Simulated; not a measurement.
# Structure of LaTe₃

LaTe₃ (space group Cmcm, No. 63), a = 4.355 Å, b = 25.791 Å and c = 4.344 Å. This is the relaxed structure, by LDA.

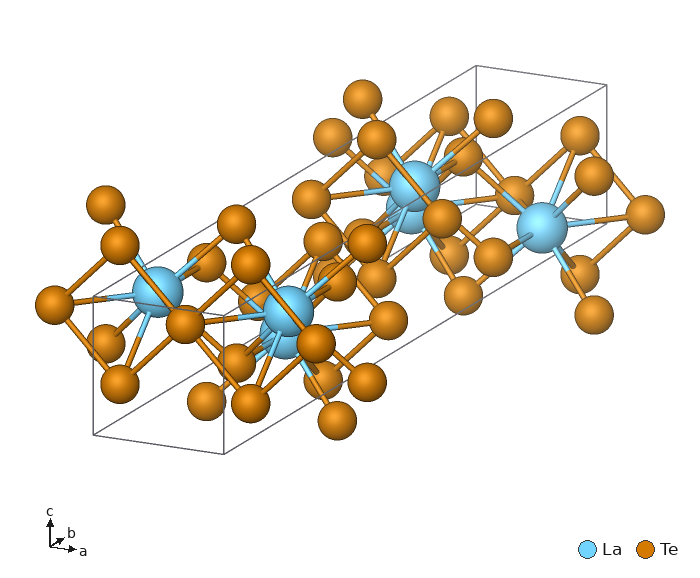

The frame is the conventional cell. Atoms beyond the cell are drawn where they complete the neighbours of those inside.

Each La has nine Te neighbours, four at 3.20 Å and five at 3.29–3.35 Å. The bonds drawn link the atoms into layers; none run from one layer to the next.

With 4 formula units in a cell of 487.9 Å³ the density is 7.10 g/cm³.

The run (cell relaxation, LDA, spin-orbit, LaTe3, 8 atoms, k-mesh 8×8×8, cutoff 420 eV) took 48 min on 4 threads of Arm Neoverse V1, shared host.
